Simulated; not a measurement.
# Ge_Li in LiF (Fm-3m), charge +2, part 2 of 2

Aim: the structure, spin and electronic states of Ge_Li in LiF (Fm-3m) with charge +2. The model is a cell of 54 host atoms with 1 Li taken out and 1 Ge put in.

Plane-wave PAW DFT, PBEsol; relaxation and single points of a defect supercell at fixed charge in a uniform background.

So far: Set-up; Relaxation, PBEsol.

### 3. Levels and charges at this geometry

Level of this step: plane-wave PAW DFT, PBEsol; single point of a charged defect supercell on the structure relaxed with PBEsol; PAW set soft_1.

The relaxed structure is kept and the sampling changed to a 2×2×2 shifted mesh. This run also reports how far each state near the gap is spread, and the spin density at the nuclei.

The sampling is now a 2×2×2 shifted mesh.

qp2_M1.point/input.yaml reads:

```yaml
crystal:
  checkpoint: "../qp2_M1.relax.run"
  host: checkpoint
total_charge: 2
basis:
  ecutwfc: 420
  xc_grid: 2
hamiltonian:
  xc: pbesol
  pseudopotentials: { kind: paw, paw: { folder: soft_1 }, xc_functional: pbe }
kpoints:
  mp_grid: { grid: [2, 2, 2], shift: [0.5, 0.5, 0.5] }
magnetization:
  spin_polarized: true
  initial_magnetization: 1
  spin_locking: { lock_magnetization: hard }
scf:
  occupations: { method: fermi_dirac, width: 0.01 }
  max_iter: 60
output:
  forces: true
  eigenvalues: true
  charged_corrections:
    epsilon: 2.09
    static_epsilon: 9.46
    defect_position: [0.666667, 0.666667, 0.333333]
  eigenstates: { localisation: true }
  populations: true
  efg: {}
checkpoint:
  read: "../qp2_M1.relax.run"
  write: "../qp2_M1.point.run"
  compress: false
  write_wavefunctions: false
  write_every: 100000
```

Run with:

```
$ dft run input.yaml --threads 4 --pin off --max-ram 7536MiB --backend cpu --events-out ev --progress --plain --runs-dir out
```

Numbers of over 12 decimals in the logs are rounded to 6 here.

Output:

```text
[...]
crystal.checkpoint: the structure is that of <dir>, a `relax` run, at its step 5: its result, under pbesol at a charge of 2 e; 54 atoms read, 0 with a starting moment; crystal.structure_sha256 for this input is
[...]
Crystal: 54 atoms, lattice volume = 434.138 Å³
Basis set: ecut = 420 eV, 8441 PW (Γ), exchange–correlation on 120×120×120 points (8 copies of the dense FFT grid, shifted against one another)
Bands: 194, of which v1, the nominal top of the filled ones, is band 140 counted from 1 (139 counted from 0)
Symmetry: 1 space group operations
[...]
k-points: 4 of 8 (time reversal used)
[...]
Starting moments: Σ|m| = 1 μB on 54 of 54 sites; this step starts from the density that it was given
[...]
SCF iter   6: F=-31232.979624 eV  HF=-31232.979624 eV  |F-HF|=9.01e-9  |Δ(HF+E_count)|=   5.91e-8  Δρ=1.38e-6 (↑1.38e-6 ↓1.31e-6)  dr2=2.14e-8  dr2_m=4.93e-10  M=1.000 μB ∫|m|=1.140 μB  ethr=3.58e-11  ⟨swp⟩=3.5  Hψ=3612  notcnv=0
SCF 1 converged in 6 iterations: F = -31232.979624 eV  dr2 = 2.14e-8
[...]
SCF converged after 6 iterations
Stability checked in part: among states of this total moment the steps that led to this state did not find it unstable. No probe was made; neither looks for a lower state of another moment (fixed_total_moment; see scf.lower_state_search)
Magnetization: 1.0000 μB (140.0000 up, 139.0000 down)
Absolute magnetization: 1.0473 μB (∫|ρ↑−ρ↓|, with the PAW one-centre terms)
[...]
Per-site moments (μB) at R_I (Å): [(0.00106641, 0.797895), (0.00102487, 0.789242), (9.670619728567702e-6, 0.827736), [... 51 left out ...]
Free energy (F): -31232.979624 eV
[...]
Internal energy: -31232.979624 eV  (E = F + TS)
E sigma→0 (E₀):  -31232.979624 eV
Fermi energy:    5.199868 (↑ 7.501734, ↓ 3.465858) eV
[...]
--- Forces (eV/Å), atoms counted from 1 ---
  atom   1  Li     0.00166506     0.00227800     0.00118343
  atom   2  F     -0.00101605    -0.00058620    -0.00024685
  [... 6 atoms left out ...]
  atom   9  Li     0.00544529    -0.00450032     0.00023767
  [... 3 atoms left out ...]
  atom  13  Li     0.00457904    -0.00286513    -0.00664482
  [... 1 atom left out ...]
  atom  15  Li    -0.00256339    -0.00796311    -0.00387365
  [... 12 atoms left out ...]
  atom  28  F      0.00358069     0.00275522    -0.04972816
  [... 3 atoms left out ...]
  atom  32  F      0.00100393    -0.04802372     0.00295673
  [... 1 atom left out ...]
  atom  34  F      0.04578011    -0.00120387    -0.00261751
  [... 9 atoms left out ...]
  atom  44  F     -0.05517584     0.00025840     0.00122292
  [... 1 atom left out ...]
  atom  46  F     -0.00260986     0.04999594    -0.00113238
  [... 3 atoms left out ...]
  atom  50  F      0.00031578     0.00174088     0.04743970
  atom  51  Ge     0.00456190     0.00217719     0.00212198
  [... 3 atoms left out ...]
  max |Σ_I F_I| component: 8.37e-7 eV/Å
--- PAW observables at the nuclei: V_zz in 10²¹ V/m², potentials from the cell's mean, atoms counted from 1 ---
  [... 16 lines on atoms farther from the defect left out ...]
  atom   9  Li V_zz =    +0.090140   η = 0.6879   by run symmetry: allowed
            electrostatic potential = -167.271696 V   contact ρ = 93.001648 e/Å³   contact ρ_s (e/Å³): all electrons +0.001096, valence +0.001069
  [... 6 lines on atoms farther from the defect left out ...]
  atom  13  Li V_zz =    +0.089881   η = 0.6771   by run symmetry: allowed
[...]
atom  15  Li V_zz =    +0.090002   η = 0.6825   by run symmetry: allowed
[...]
atom  28  F  V_zz =    +8.084238   η = 0.0003   by run symmetry: allowed
[...]
atom  32  F  V_zz =    +8.082182   η = 0.0002   by run symmetry: allowed
[...]
atom  34  F  V_zz =    +8.062017   η = 0.0003   by run symmetry: allowed
[...]
atom  44  F  V_zz =    +8.093863   η = 0.0005   by run symmetry: allowed
[...]
atom  46  F  V_zz =    +8.069960   η = 0.0013   by run symmetry: allowed
[...]
atom  50  F  V_zz =    +8.070284   η = 0.0003   by run symmetry: allowed
[...]
atom  51  Ge V_zz =    -0.013250   η = 0.3445   by run symmetry: allowed
[...]
--- Charged-cell corrections in eV (Makov–Payne, q = +2.000 e, ε = 2.090 of the electrons, 9.460 with the ions) ---
[...]
E_corr1          = +5.256127  (monopole, q²α_M/2εL)
  F Makov-Payne    = n/a  (the rows are of the electrons' constant alone; dft place-levels tells what screens the charge)
[...]
--- Band table (eV; the first three rows and the last of 8) ---
[...]
[... further k-points left out ...]
--- Löwdin populations: 54 sites ---
  site symbol       q [e]    m [muB]
     0     Li      2.2120     0.0013
     1      F      7.7148     0.0012
  [... 6 atoms left out ...]
     8     Li      2.2143     0.0024
  [... 3 atoms left out ...]
    12     Li      2.2143     0.0024
  [... 1 atom left out ...]
    14     Li      2.2143     0.0024
  [... 12 atoms left out ...]
    27      F      7.5267     0.0796
  [... 3 atoms left out ...]
    31      F      7.5268     0.0797
  [... 1 atom left out ...]
    33      F      7.5272     0.0799
  [... 9 atoms left out ...]
    43      F      7.5264     0.0794
  [... 1 atom left out ...]
    45      F      7.5270     0.0796
  [... 3 atoms left out ...]
    49      F      7.5270     0.0797
    50     Ge     12.7600     0.4574
  [... 3 atoms left out ...]
  spilling = 0.005487 (of n_electrons = 279.000000)
```

Wall time 44 s (4 threads of Arm Neoverse V2, shared host); peak memory 2 GiB; 2.7 min of CPU time.

Under PBEsol at a 2×2×2 shifted mesh the largest force component on this structure is 0.06 eV/Å.

States next to the filling edge at the first k-point, on the run's own zero (eigenstates.tsv). The participation number counts the atoms that a state is spread over, of 54; bands count from 0.

```
spin  band  energy (eV)  occupation  participation  largest share on  share
down   133        1.361        1.00           14.1               F54   0.13
down   134        1.387        1.00           18.2                F8   0.08
down   135        1.442        1.00           16.6                F2   0.10
down   136        1.442        1.00           16.5               F12   0.10
down   137        1.496        1.00           19.9               F26   0.07
down   138        1.496        1.00           19.8               F26   0.07
down   139        5.424        0.00            5.5              Ge51   0.36
down   140       10.337        0.00           10.8              Ge51   0.25
down   141       10.531        0.00            8.3              Ge51   0.29
down   142       10.532        0.00            8.3              Ge51   0.29
down   143       11.310        0.00           52.6              Ge51   0.04
  up   134        1.385        1.00           18.1                F8   0.08
  up   135        1.441        1.00           16.5                F2   0.10
  up   136        1.441        1.00           16.5               F12   0.10
  up   137        1.493        1.00           19.6               F26   0.08
  up   138        1.493        1.00           19.4               F26   0.08
  up   139        4.901        1.00            5.5              Ge51   0.35
  up   140       10.028        0.00            8.6              Ge51   0.29
  up   141       10.182        0.00            7.1              Ge51   0.32
  up   142       10.183        0.00            7.1              Ge51   0.32
  up   143       11.267        0.00           53.2              Ge51   0.03
  up   144       12.147        0.00           45.9               F26   0.03
```

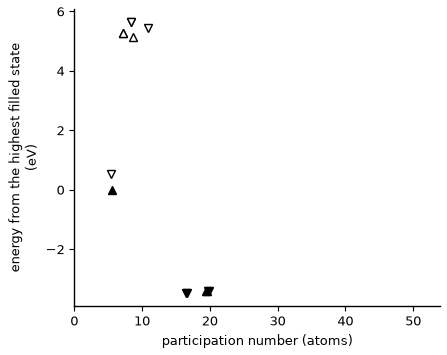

States next to the filling edge at the first k-point: energy against spread. Filled marks are occupied, open marks empty; triangles up and down are the spins.

Under PBEsol at the first k-point of a 2×2×2 shifted mesh, the highest filled state is spin up, spread over 6 of 54 atoms, and the lowest empty one, 0.52 eV above it, is spin down, spread over 5 of 54 atoms.

Löwdin populations of the atoms near the centre, and their excess over far atoms of the same element, which can also hold differences between inequivalent host sites (the log counts sites from 0):

```
atom  distance from the centre (Å)  electrons  excess
Ge51                          0.00     12.760       -
 F44                          1.98      7.526  -0.189
 F46                          1.98      7.527  -0.188
 F50                          1.98      7.527  -0.188
 F28                          1.98      7.527  -0.188
 F32                          1.98      7.527  -0.188
 F34                          1.98      7.527  -0.188
 Li9                          2.97      2.214   0.001
```

The largest moments in the atoms' spheres: Ge51 0.23, F34 0.08, F32 0.08, F50 0.08, F46 0.08, F28 0.08 μB.

Contact couplings A = (2/3) μ0 ge μB gN μN ρs / (2S h), for each element's most abundant magnetic isotope:

```
atom  isotope  distance from the centre (Å)  contact spin density (e/Å³)  A (MHz)
Ge51     73Ge                          0.00                         70.0  -1621.8
 F34      19F                          1.98                         1.03    640.0
 F32      19F                          1.98                         1.02    638.5
 F50      19F                          1.98                         1.02    638.1
 F28      19F                          1.98                         1.02    637.8
 F46      19F                          1.98                         1.02    637.2
 F44      19F                          1.98                         1.02    636.1
 F22      19F                          4.48                      0.00848      5.3
 F36      19F                          4.48                      0.00848      5.3
 F18      19F                          4.48                      0.00846      5.3
```

From the caveats of place-levels on the PBEsol run of this state at a 2×2×2 shifted mesh, each cut to its opening words:

- charge +2 (1 μB): it parts from the run at its places by a charge that spreads by about 1.6 Å along one vector (1.2 Å or more is wide), by its potential at epsilon 2.09, taken [...]
- charge +2 (1 μB): its alignment with the host at atomic sites is doubtful: the cell is too small to show whether the defect's potential has decayed: take a larger one

### 4. Results

| Item | Value |
| --- | --- |
| charge | +2 |
| total moment | 1.00 μB, locked in the input |
| energy gained in the first finished relaxation of this state as set up | 2.01 eV, from the randomly displaced start |
| largest displacement from the ideal sites | 0.15 Å |
| neighbours of Ge51 | F 1.98, F 1.98, F 1.98, F 1.98, F 1.98, F 1.98 Å |
| correction by place-levels, image charge and alignment (PBEsol) | 2.11 eV |
| move of Ge51 off its site | 0.00 Å |
| highest filled state at the first k-point | spin up, spread over 6 of 54 atoms |
| lowest empty state at the first k-point | 0.52 eV above it, spin down, spread over 5 of 54 atoms |
| largest moment in an atom's sphere | 0.23 μB on Ge51 |
| largest contact hyperfine coupling | -1622 MHz (73Ge, Ge51) |

What this shows: At charge +2 the cell relaxes by 2.01 eV from its start (a figure that depends in part on that start) in its first finished relaxation; after the last one (PBEsol) atoms stand up to 0.15 Å from the ideal sites; at the first k-point the highest filled state is spread over 6 of 54 atoms and the lowest empty one lies 0.52 eV above it. place-levels (PBEsol) holds charge +2 at 1 μB, and puts (+2/+1) at 2.29 eV above the valence top, with a gap of 9.06 eV. The energy fell by 2.008 eV from the randomly displaced start; against the sites as typed, Li49 ends farthest off, by 0.15 Å. Against a neutral run at the same places, place-levels reads the difference in charge as wide (1.59 Å where it is widest against the cell, wide from 1.20 Å); the carrier so read can be that of either run. What this leaves open: the images are only 8.5 Å apart; PBEsol makes the gap too small and tends to spread out bound carriers.

[Logs are printed without paths, hosts, clocks, repeated set-up lines and the standing remarks that a program may print on its own settings, such as how far it seeks lower states.]

[Hosts, paths, dates, database ids (printed as entryN), source tags and the programs' standing remarks are cut or masked in the printed files.]

[A defect's name tells the site on which it was built; relaxed atoms can leave that site.]

[For some hosts the program warned that the k-mesh of the response run may be too coarse for force constants and the static dielectric constant; such warnings are not shown here.]
